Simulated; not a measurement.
# Optical absorption of AlN by LDA, PBE and r²SCAN

AlN in the cubic space group F4̄3m, with a = 4.368 Å. The same cell was run with LDA, PBE and r²SCAN on 14 × 14 × 14 k-points with the bands interpolated in between, for independent particles. The plot shows ε₂.

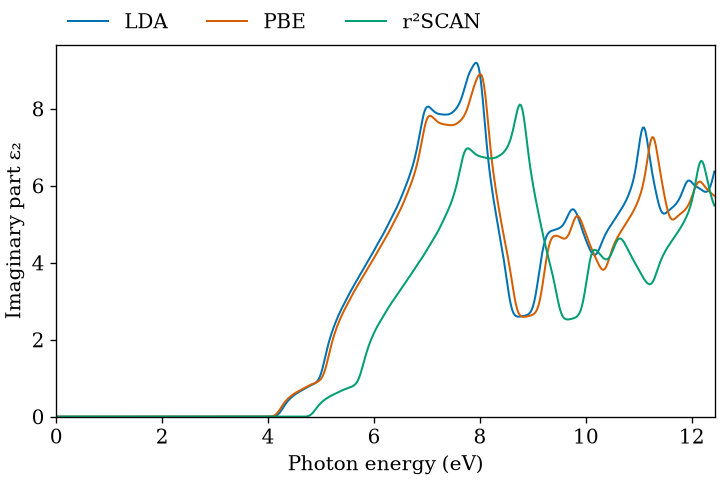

| functional | smallest vertical gap (eV) | ε∞ | one peak of ε₂ (eV) |
| --- | --- | --- | --- |
| LDA | 4.23 | 4.80 | 7.9 |
| PBE | 4.19 | 4.73 | 8.0 |
| r²SCAN | 4.85 | 4.25 | 8.8 |

r²SCAN opens the widest vertical gap, 4.85 eV, 0.66 eV more than PBE, and has the lowest ε∞. Moved up by 0.80 eV, the curve of PBE stays within 16 % of the tallest peak from that of r²SCAN. The attraction between electron and hole is left out; it would move strength to lower energies. Local fields are left out. With LDA the smallest gap of all, 3.24 eV, is indirect; the weak absorption that sets in there needs phonons and is missing here. All of these functionals as a rule give too small a gap.

AlN normally takes another structure (P6₃mc).

Unless a measurement is named, the values are calculated.

What the underlying runs cost (SCF, optical response and bands, AlN, 2 atoms, k-mesh 9×9×9, dense mesh 14×14×14), all on 4 threads of Intel Xeon at 2.70GHz, shared host:

| level | cutoff | wall time |
| --- | --- | --- |
| LDA | 420 eV | 3.4 s |
| r2SCAN | 500 eV | 4.7 s |
| PBE | 420 eV | 3 s |
